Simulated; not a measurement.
**GaN (F-43m): H_i (bond centre, by N), q = −1**

Wanted: the geometry of H_i (bond centre, by N) at charge −1 in GaN (F-43m), and the states that it brings. We take a cell of 54 host atoms with 1 H put in.

Program: an electronic-structure code. Level of theory: plane-wave PAW DFT, r2SCAN; relaxation and single points of a defect supercell at fixed charge in a uniform background. Results are calculated unless marked as measured.

## 1. Starting point

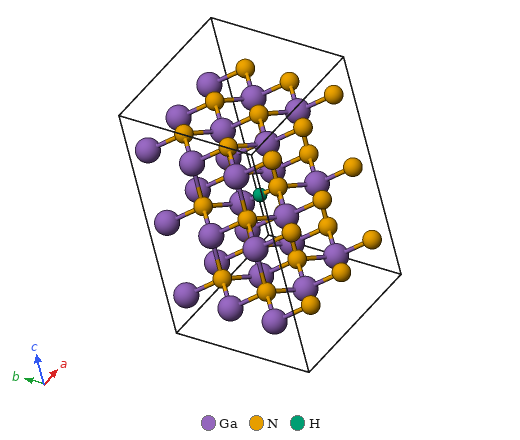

The starting structure, seen slightly off an axis (gallium purple, nitrogen orange, hydrogen teal).

The cell holds 55 atoms: 27 Ga, 27 N and 1 H. Cell: a = 9.542 Å, b = 9.542 Å, c = 9.542 Å, α = 60.0°, β = 60.0°, γ = 60.0°. It derives from GaN (space group F-43m). Nearest the centre at fractional (0.375, 0.542, 0.375): H55 at 0.00 Å, Ga33 at 0.97 Å, N28 at 0.97 Å, N34 at 2.45 Å, N16 at 2.45 Å, N32 at 2.45 Å, Ga45 at 2.45 Å, Ga29 at 2.45 Å. The cell carries charge −1.

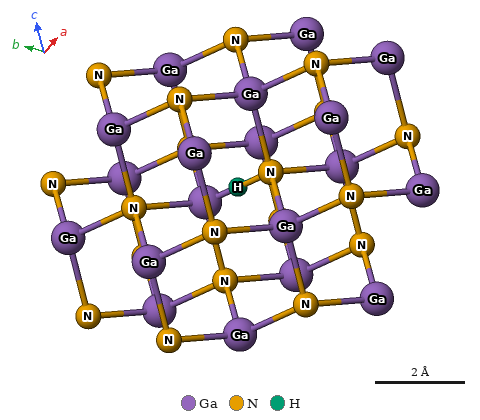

The atoms within 5 Å of the centre.

Structure file:

```xyz
55
Lattice="0.0000 6.7472 6.7472 6.7472 0.0000 6.7472 6.7472 6.7472 0.0000" Properties=species:S:1:pos:R:3 pbc="T T T"
Ga    0.0000    0.0000    0.0000
N     1.1245    1.1245    1.1245
Ga    2.2491    2.2491    0.0000
N     3.3736    3.3736    1.1245
Ga    4.4981    4.4981    0.0000
N     5.6227    5.6227    1.1245
Ga    2.2491    0.0000    2.2491
N     3.3736    1.1245    3.3736
Ga    4.4981    2.2491    2.2491
N     5.6227    3.3736    3.3736
Ga    6.7472    4.4981    2.2491
N     7.8717    5.6227    3.3736
Ga    4.4981    0.0000    4.4981
N     5.6227    1.1245    5.6227
Ga    6.7472    2.2491    4.4981
N     7.8717    3.3736    5.6227
Ga    8.9962    4.4981    4.4981
N    10.1208    5.6227    5.6227
Ga    0.0000    2.2491    2.2491
N     1.1245    3.3736    3.3736
Ga    2.2491    4.4981    2.2491
N     3.3736    5.6227    3.3736
Ga    4.4981    6.7472    2.2491
N     5.6227    7.8717    3.3736
Ga    2.2491    2.2491    4.4981
N     3.3736    3.3736    5.6227
Ga    4.4981    4.4981    4.4981
N     5.6227    5.6227    5.6227
Ga    6.7472    6.7472    4.4981
N     7.8717    7.8717    5.6227
Ga    4.4981    2.2491    6.7472
N     5.6227    3.3736    7.8717
Ga    6.7472    4.4981    6.7472
N     7.8717    5.6227    7.8717
Ga    8.9962    6.7472    6.7472
N    10.1208    7.8717    7.8717
Ga    0.0000    4.4981    4.4981
N     1.1245    5.6227    5.6227
Ga    2.2491    6.7472    4.4981
N     3.3736    7.8717    5.6227
Ga    4.4981    8.9962    4.4981
N     5.6227   10.1208    5.6227
Ga    2.2491    4.4981    6.7472
N     3.3736    5.6227    7.8717
Ga    4.4981    6.7472    6.7472
N     5.6227    7.8717    7.8717
Ga    6.7472    8.9962    6.7472
N     7.8717   10.1208    7.8717
Ga    4.4981    4.4981    8.9962
N     5.6227    5.6227   10.1208
Ga    6.7472    6.7472    8.9962
N     7.8717    7.8717   10.1208
Ga    8.9962    8.9962    8.9962
N    10.1208   10.1208   10.1208
H     6.1849    5.0604    6.1849
```

The host's dielectric constants go in as inputs: 6.01 for the electrons alone, 10.56 with the ions, computed on the host (DFPT, PBEsol, on the r2SCAN cell), and a cell off the functional's own equilibrium shifts the ionic part.

The cell's shortest repeat is 9.5 Å.

## 2. Relaxing the atoms, r2SCAN

Each atom starts 0.05 Å or so off its site in a random direction: a symmetric start keeps its symmetry, and would miss off-centre moves and Jahn–Teller distortions. Forces are taken on a 2×2×2 shifted mesh. The cell holds 1 electron more than the neutral one, with a uniform background that keeps it neutral on the whole.

The input, qm1.relax/input.yaml:

```yaml
crystal:
  lattice:
    - [0.0, 2.2490604, 2.2490604]
    - [2.2490604, 0.0, 2.2490604]
    - [2.2490604, 2.2490604, 0.0]
  atoms:
    - { symbol: Ga, position: [0.0, 0.0, 0.0] }
    - { symbol: "N", position: [0.25, 0.25, 0.25] }
  supercell: [3, 3, 3]
  defects: [{ interstitial: { symbol: H, position: [0.375, 0.541667, 0.375] } }]
total_charge: -1
basis:
  ecutwfc: 500
  xc_grid: 2
hamiltonian:
  xc: r2scan
kpoints:
  mp_grid: { grid: [2, 2, 2], shift: [0.5, 0.5, 0.5] }
scf:
  occupations: { method: fixed }
  max_iter: 80
output:
  forces: true
  charged_corrections: { epsilon: 6.01, static_epsilon: 10.56 }
relax:
  f_tol: 0.02
  max_steps: 80
  random_displacement: { amplitude: 0.05, seed: 4795 }
checkpoint:
  write: "../qm1.relax.run"
  compress: false
  write_wavefunctions: true
  write_every: 100000
```

Command:

```sh
> dft run input.yaml --threads 4 --pin off --max-ram 7536MiB --backend cpu --events-out ev --progress --plain --runs-dir out
```

Numbers of over 12 decimals in the logs are rounded to 6 here.

The log of the run:

```text
[... repeated set-up lines and file paths are left out, and long positions are rounded to six places ...]
Engine: dft, aarch64-unknown-linux-gnu
Pseudopotentials: kind: paw
Pseudopotential: Ga, paw, valence charge 13, recommended cutoff 500 eV (meta_gga), Ga.paw
Pseudopotential: N, paw, valence charge 5, recommended cutoff 500 eV (meta_gga), N.paw
Pseudopotential: H, paw, valence charge 1, recommended cutoff 500 eV (meta_gga), H.paw
Functional definition: r2SCAN
  parameter k0 = 0.174
  parameter k1 = 0.065
  parameter a1 = 4.9479
  exchange = r2scan_x(k0 = k0, k1 = k1, a1 = a1)
  correlation = r2scan_c
Crystal: 55 atoms, lattice volume = 614.323 Å³
Basis set: ecut = 500 eV, 15593 PW (Γ), exchange–correlation on 144×144×144 points (8 copies of the dense FFT grid, shifted against one another)
Bands: 299, of which v1, the nominal top of the filled ones, is band 244 counted from 1 (243 counted from 0)
Symmetry: 1 space group operations
k-points: 4 of 8 (time reversal used)
Non-local potential: Ga, projectors of the file, l = 0: 2, l = 1: 2, l = 2: 3, l = 3: 1
Non-local potential: N, projectors of the file, l = 0: 2, l = 1: 2, l = 2: 1
Non-local potential: H, projectors of the file, l = 0: 2, l = 1: 1
PAW form: soft (Blöchl's): semilocal exchange-correlation on the pseudo side does not see the compensation charge
PAW frozen core: Ga, regenerated for the run's functional (the file was generated under x = pbe(κ = 0.804, μ = 0.219515), c = pbe(β = 0.066725))
PAW frozen core: N, regenerated for the run's functional (the file was generated under x = pbe(κ = 0.804, μ = 0.219515), c = pbe(β = 0.066725))
PAW one-centre angular grid: Ga, 590 points (default); XC on 160 Gauss nodes
PAW one-centre angular grid: N, 302 points (default); XC on 160 Gauss nodes
PAW one-centre angular grid: H, 302 points (default); XC on 160 Gauss nodes
Initial density: superposition of atomic densities (neutral atoms scaled as one to the charged cell's electrons: chi_scale 0, normalization atom), corrected by the library's trained network
Initial wavefunctions: pseudopotential atomic-orbital guess
Functional: x = r2scan, c = r2scan; τ floored in thin density (d = 2e-4 eV/Å³)
SCF iter   1: F=—  HF=-112749.809724 eV  |F-HF|=—  |Δ(HF+E_count)|=         —  Δρ=9.61e-3  dr2=5.42e-1  dr2_τ=2.74e0  ethr=1.77e-3  ⟨swp⟩=4.2  Hψ=4119  notcnv=0  defer=211
preconditioner: auto → Resta (q_TF=auto, 2.626 Å⁻¹)  ε∞=4.6  [insulator: Δε(μ)=0.328 eV  Ē_g=17.545 eV  n_scr=168 (ndim 8)  ℏωp=33.1 eV  f_vac=0.001  ε∞_Penn≈4.6]
SCF iter   2: F=—  HF=-112750.703778 eV  |F-HF|=—  |Δ(HF+E_count)|=   8.94e-1  Δρ=5.63e-3  dr2=1.52e-1  dr2_τ=1.03e-2  ethr=1.11e-4  ⟨swp⟩=3.0  Hψ=2298  notcnv=0  defer=212
SCF iter   3: F=—  HF=-112750.709552 eV  |F-HF|=—  |Δ(HF+E_count)|=   5.77e-3  Δρ=3.10e-3  dr2=3.19e-2  dr2_τ=1.12e-3  ethr=3.11e-5  ⟨swp⟩=2.0  Hψ=1983  notcnv=0  defer=212
SCF iter   4: F=—  HF=-112750.722266 eV  |F-HF|=—  |Δ(HF+E_count)|=   1.27e-2  Δρ=6.38e-4  dr2=2.93e-3  dr2_τ=4.79e-4  ethr=6.53e-6  ⟨swp⟩=2.2  Hψ=1984  notcnv=0  defer=212
SCF iter   5: F=—  HF=-112750.721536 eV  |F-HF|=—  |Δ(HF+E_count)|=   7.31e-4  Δρ=3.89e-4  dr2=6.74e-4  dr2_τ=7.77e-5  ethr=6.01e-7  ⟨swp⟩=2.0  Hψ=2180  notcnv=0  defer=212
SCF iter   6: F=—  HF=-112750.721481 eV  |F-HF|=—  |Δ(HF+E_count)|=   5.45e-5  Δρ=7.77e-5  dr2=3.42e-5  dr2_τ=2.34e-6  ethr=1.38e-7  ⟨swp⟩=2.0  Hψ=1975  notcnv=0  defer=212
SCF iter   7: F=-112750.721493 eV  HF=-112750.721495 eV  |F-HF|=1.72e-6  |Δ(HF+E_count)|=   1.34e-5  Δρ=2.93e-5  dr2=5.60e-6  dr2_τ=5.23e-7  ethr=2.05e-9  ⟨swp⟩=5.0  Hψ=4473  notcnv=0
SCF 1 converged in 7 iterations: F = -112750.721493 eV  dr2 = 5.60e-6
  greatest PAW one-centre occupation: 0.995 electrons in one spin orbital (limit 2), on the Ga atom at site 32 (counted from 0), in its partial waves of l = 2
relax step   1: F+E_penalty+E_count = -112750.72149282 eV  Δ(F+E_penalty+E_count) = +0.000e0 eV  max|allowed force component| = 2.689e1 eV/Å  Δτ_max = 0.0000 Å  (7 SCF iters, dr2 threshold 1.00e-5 eV, accepted)
[... the SCF cycles and remarks between the steps are left out from here to the last step ...]
relax step   2: F+E_penalty+E_count = -112757.77151998 eV  Δ(F+E_penalty+E_count) = -7.050e0 eV  max|allowed force component| = 1.065e1 eV/Å  Δτ_max = 0.1221 Å  (6 SCF iters, dr2 threshold 1.00e-4 eV, accepted)
relax step   3: F+E_penalty+E_count = -112760.81909620 eV  Δ(F+E_penalty+E_count) = -3.048e0 eV  max|allowed force component| = 3.830e0 eV/Å  Δτ_max = 0.1788 Å  (7 SCF iters, dr2 threshold 1.00e-4 eV, accepted)
relax step   4: F+E_penalty+E_count = -112761.84089208 eV  Δ(F+E_penalty+E_count) = -1.022e0 eV  max|allowed force component| = 8.684e-1 eV/Å  Δτ_max = 0.1984 Å  (6 SCF iters, dr2 threshold 1.00e-4 eV, accepted)
relax step   5: F+E_penalty+E_count = -112761.93831086 eV  Δ(F+E_penalty+E_count) = -9.742e-2 eV  max|allowed force component| = 5.024e-1 eV/Å  Δτ_max = 0.1229 Å  (6 SCF iters, dr2 threshold 4.71e-5 eV, accepted)
relax step   6: F+E_penalty+E_count = -112761.96119520 eV  Δ(F+E_penalty+E_count) = -2.288e-2 eV  max|allowed force component| = 1.898e-1 eV/Å  Δτ_max = 0.1116 Å  (6 SCF iters, dr2 threshold 1.58e-5 eV, accepted)
relax step   7: F+E_penalty+E_count = -112761.97112159 eV  Δ(F+E_penalty+E_count) = -9.926e-3 eV  max|allowed force component| = 5.921e-2 eV/Å  Δτ_max = 0.0276 Å  (6 SCF iters, dr2 threshold 5.14e-6 eV, accepted)
relax step   8: F+E_penalty+E_count = -112761.97151276 eV  Δ(F+E_penalty+E_count) = -3.912e-4 eV  max|allowed force component| = 2.035e-2 eV/Å  Δτ_max = 0.0052 Å  (6 SCF iters, accepted)
SCF iter   1: F=—  HF=-112761.971502 eV  |F-HF|=—  |Δ(HF+E_count)|=         —  Δρ=2.47e-4  dr2=2.00e-4  dr2_τ=7.81e-4  ethr=4.50e-7  ⟨swp⟩=4.0  Hψ=2700  notcnv=0  defer=212
SCF iter   2: F=—  HF=-112761.971700 eV  |F-HF|=—  |Δ(HF+E_count)|=   1.98e-4  Δρ=1.34e-4  dr2=5.09e-5  dr2_τ=1.35e-6  ethr=4.11e-8  ⟨swp⟩=2.2  Hψ=2281  notcnv=0  defer=197
SCF iter   3: F=—  HF=-112761.971523 eV  |F-HF|=—  |Δ(HF+E_count)|=   1.77e-4  Δρ=3.11e-5  dr2=6.50e-6  dr2_τ=7.07e-7  ethr=1.04e-8  ⟨swp⟩=2.0  Hψ=1975  notcnv=0  defer=197
SCF iter   4: F=—  HF=-112761.971524 eV  |F-HF|=—  |Δ(HF+E_count)|=   6.22e-7  Δρ=1.27e-5  dr2=1.05e-6  dr2_τ=1.31e-7  ethr=1.33e-9  ⟨swp⟩=2.0  Hψ=1975  notcnv=0  defer=197
SCF iter   5: F=—  HF=-112761.971524 eV  |F-HF|=—  |Δ(HF+E_count)|=   1.11e-8  Δρ=5.47e-6  dr2=1.90e-7  dr2_τ=1.00e-8  ethr=2.15e-10  ⟨swp⟩=2.0  Hψ=1975  notcnv=0  defer=197
SCF iter   6: F=-112761.971524 eV  HF=-112761.971524 eV  |F-HF|=3.94e-8  |Δ(HF+E_count)|=   3.93e-8  Δρ=2.69e-6  dr2=5.63e-8  dr2_τ=4.55e-9  ethr=2.05e-11  ⟨swp⟩=4.0  Hψ=3738  notcnv=0
SCF 9 converged in 6 iterations: F = -112761.971524 eV  dr2 = 5.63e-8
relax step   9: F+E_penalty+E_count = -112761.97152379 eV  Δ(F+E_penalty+E_count) = -1.103e-5 eV  max|allowed force component| = 1.859e-2 eV/Å  Δτ_max = 0.0044 Å  (6 SCF iters, accepted)
NSCF: frozen V_eff on 4 k-points
the band table was solved once a step of the walk had ended and its energy, with any forces and stress, was formed, with the checks that follow a solve (4733 applications of the Hamiltonian). They found nothing against the state; [...]
iter 1 solved again at ethr=1.15e-11 eV; its pass at ethr=3.10e-3 eV (dr2=5.60e-8 eV) is discarded
SCF iter   1: F=—  HF=-112761.971524 eV  |F-HF|=—  |Δ(HF+E_count)|=         —  Δρ=2.69e-6  dr2=5.62e-8  dr2_τ=4.55e-9  ethr=1.15e-11  ⟨swp⟩=1.0  Hψ=3320  notcnv=0
SCF iter   2: F=-112761.971524 eV  HF=-112761.971524 eV  |F-HF|=1.30e-9  |Δ(HF+E_count)|=   7.96e-9  Δρ=9.83e-7  dr2=7.96e-9  dr2_τ=1.17e-9  ethr=1.15e-11  ⟨swp⟩=4.0  Hψ=3603  notcnv=0
SCF 10 converged in 2 iterations: F = -112761.971524 eV  dr2 = 7.96e-9
NSCF: frozen V_eff on 4 k-points
the band table was solved once a step of the walk had ended and its energy, with any forces and stress, was formed, with the checks that follow a solve (3618 applications of the Hamiltonian). They found nothing against the state; [...]
SCF converged after 2 iterations
Free energy (F): -112761.971524 eV
Harris-Foulkes:  -112761.971524 eV  (|F-HF|=1.30e-9)
Internal energy: -112761.971524 eV  (E = F + TS)
E sigma→0 (E₀):  -112761.971524 eV
Fermi energy:    12.809521 eV
--- Per-component energies (eV) ---
  E_band       = -386.531714
  E_kinetic    = 6718.931822
  E_local      = -52704.093376  (includes V_loc(G=0)·N_el)
  E_nonlocal   = 12864.660581
  E_hartree    = 24315.008401
  E_xc         = -3314.979659
  E_vxc        = -3917.431415  (∫ρ·V_xc dr)
  E_paw        = -57697.185583  (= ΣΔE_a)
  E_vpaw       = -12193.186116  (= ΣTr[D̂ρ^β])
  E_aug_tail   = -0.001115  (compensation charges beyond the density's cutoff)
  E_vtau       = 214.570739  (kinetic-family band-sum trace: ∫τ·v_τ [+ j·A + Jᵃ·Aᵃ] dr)
  E_ewald      = -42925.881465
  E_core_change = -18.431130  (= ΣΔE_core)
  E_smearing   = -0.000000  (= −TS)
  E_closure    = -0.000000  (closes the sum)
  E_deformation_potential = -18.118903  (in the stress; not in F)
  Σ components = -112761.971524   (vs F -112761.971524, Δ=0.00e0)
--- Forces (eV/Å), atoms counted from 1 ---
  atom   1  Ga    -0.00091883     0.00079646     0.00045178
  atom   2  N     -0.00225759     0.00093179     0.00003947
  [... 13 atoms left out ...]
  atom  16  N     -0.00027012     0.00067950     0.00092826
  [... 10 atoms left out ...]
  atom  27  Ga     0.00465204    -0.00319253    -0.00120652
  atom  28  N     -0.01577989     0.00473543     0.01859965
  atom  29  Ga     0.00555356    -0.00472463     0.00031450
  [... 2 atoms left out ...]
  atom  32  N      0.00102013    -0.00240483     0.00134567
  atom  33  Ga     0.00306294    -0.00078250    -0.00593126
  atom  34  N      0.00165928    -0.00095082     0.00042093
  [... 10 atoms left out ...]
  atom  45  Ga    -0.00194333     0.00325763    -0.00247838
  [... 5 atoms left out ...]
  atom  51  Ga    -0.00276278     0.00119564    -0.00195907
  [... 3 atoms left out ...]
  atom  55  H      0.00114313    -0.00086691    -0.00210673
  max |Σ_I F_I| component: 2.09e-3 eV/Å
--- Charged-cell corrections in eV (Makov–Payne, q = -1.000 e, ε = 10.560) ---
  F (periodic)     = -112761.971524  (uncorrected; the corrections below are reported, never added to it)
  E_corr1          = +0.231650  (monopole, q²α_M/2εL)
  F Makov-Payne    = -112761.739874  (F + E_corr1; no measured alignment; for a localised charge, not one spread in a band: unchecked)
  no potential alignment in this run, which stands beside a crystal: run the host's input off dft write-host-input, and read the two finished runs by dft place-levels (neither reads a slab, a wire or a sheet, whose cell leaves a vacuum)
--- Band table (eV) ---
  k-point 0: bands = ["-7.4379", "-7.0759", "-6.7546", "-6.5917", [... 291 left out ...] "19.1306", "19.7675", "19.7941", "19.8773"]
  k-point 1: bands = ["-7.3616", "-7.0217", "-6.8673", "-6.7248", [... 291 left out ...] "19.1547", "19.2523", "19.5302", "19.5503"]
  [... further k-points left out ...]
--- Relaxed structure (9 steps of the walk, 9 accepted, 0 SCFs on fresh bases) ---
  F+E_penalty+E_count = -112761.97152379 eV   max|allowed force component| = 1.859e-2 eV/Å
  atoms:
    - { symbol: Ga, position: [-0.000391, 0.003015, -0.000770] }
    - { symbol: N, position: [0.081272, 0.089981, 0.080902] }
    [... 13 atoms left out ...]
    - { symbol: N, position: [0.073165, 0.763394, 0.414915] }
    [... 10 atoms left out ...]
    - { symbol: Ga, position: [0.332908, 0.323710, 0.332572] }
    - { symbol: N, position: [0.441499, 0.340625, 0.441805] }
    - { symbol: Ga, position: [0.333022, 0.323948, 0.676728] }
    [... 2 atoms left out ...]
    - { symbol: N, position: [0.415438, 0.763493, 0.072441] }
    - { symbol: Ga, position: [0.324666, 0.694828, 0.323768] }
    - { symbol: N, position: [0.415569, 0.763671, 0.415146] }
    [... 10 atoms left out ...]
    - { symbol: Ga, position: [0.676588, 0.324239, 0.332778] }
    [... 5 atoms left out ...]
    - { symbol: Ga, position: [0.663175, 0.669855, 0.332210] }
    [... 3 atoms left out ...]
    - { symbol: H, position: [0.397152, 0.474810, 0.397126] }
```

Elapsed: 8.3 min, on 4 threads of Arm Neoverse V1, shared host; peak memory 5.3 GiB; 33 min of CPU time.

Step by step:

| step | energy less that of the first step (eV) | largest force component (eV/Å) |
| --- | --- | --- |
| 1 | 0.0000 | 26.8909 |
| 2 | -7.0500 | 10.6489 |
| 3 | -10.0976 | 3.8302 |
| 4 | -11.1194 | 0.8684 |
| 5 | -11.2168 | 0.5024 |
| 6 | -11.2397 | 0.1898 |
| 7 | -11.2496 | 0.0592 |
| 8 | -11.2500 | 0.0204 |
| 9 | -11.2500 | 0.0186 |

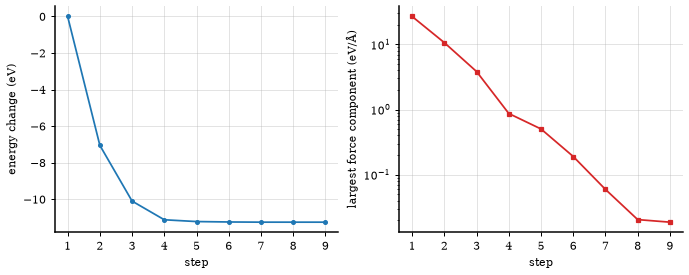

Energy and largest force along the relaxation.

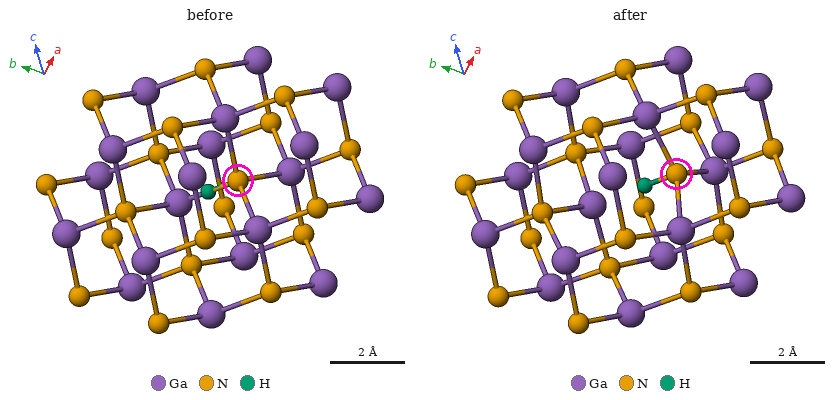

Before and after: the atoms that start within 5 Å of the centre. N28, which moves most, is ringed if it is among them.

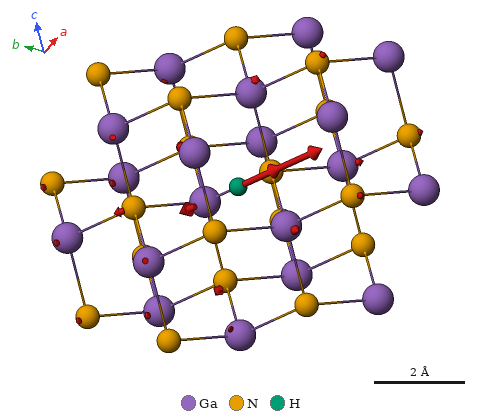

Displacements in the relaxation from the typed sites near the centre, exaggerated, the mean shift taken out; the longest in the cell stands for 0.59 Å.

The atoms that moved most (Å, from the sites as typed, ahead of the random displacement, the mean shift of all atoms taken out):

| atom | dx | dy | dz | length |
| --- | --- | --- | --- | --- |
| N28 | -0.341 | 0.337 | -0.346 | 0.591 |
| H55 | -0.300 | 0.298 | -0.302 | 0.520 |
| Ga33 | 0.128 | -0.123 | 0.131 | 0.221 |
| N34 | 0.084 | -0.018 | 0.084 | 0.120 |
| N32 | 0.020 | -0.082 | 0.082 | 0.118 |
| N16 | 0.081 | -0.081 | 0.021 | 0.116 |
| Ga27 | -0.068 | -0.008 | -0.068 | 0.097 |
| Ga29 | 0.007 | 0.065 | -0.066 | 0.093 |

The largest force component ends at 0.0186 eV/Å, within the tolerance of 0.02 eV/Å. The energy fell by 11.25 eV, counted from the randomly displaced start.

Neighbours of H55 at the end:

| atom | distance (Å) |
| --- | --- |
| N28 | 1.045 |
| Ga33 | 1.714 |
| Ga45 | 2.228 |
| Ga29 | 2.230 |
| Ga27 | 2.232 |
| N16 | 2.932 |
| N32 | 2.936 |
| N34 | 2.940 |

[end of part 1 of 2]

[Logs are printed without paths, hosts, clocks, repeated set-up lines and the standing remarks that a program may print on its own settings, such as how far it seeks lower states.]

[Hosts, paths, dates, database ids (printed as entryN), source tags and the programs' standing remarks are cut or masked in the printed files.]

[A defect's name tells the site on which it was built; relaxed atoms can leave that site.]

[For some hosts the program warned that the k-mesh of the response run may be too coarse for force constants and the static dielectric constant; such warnings are not shown here.]
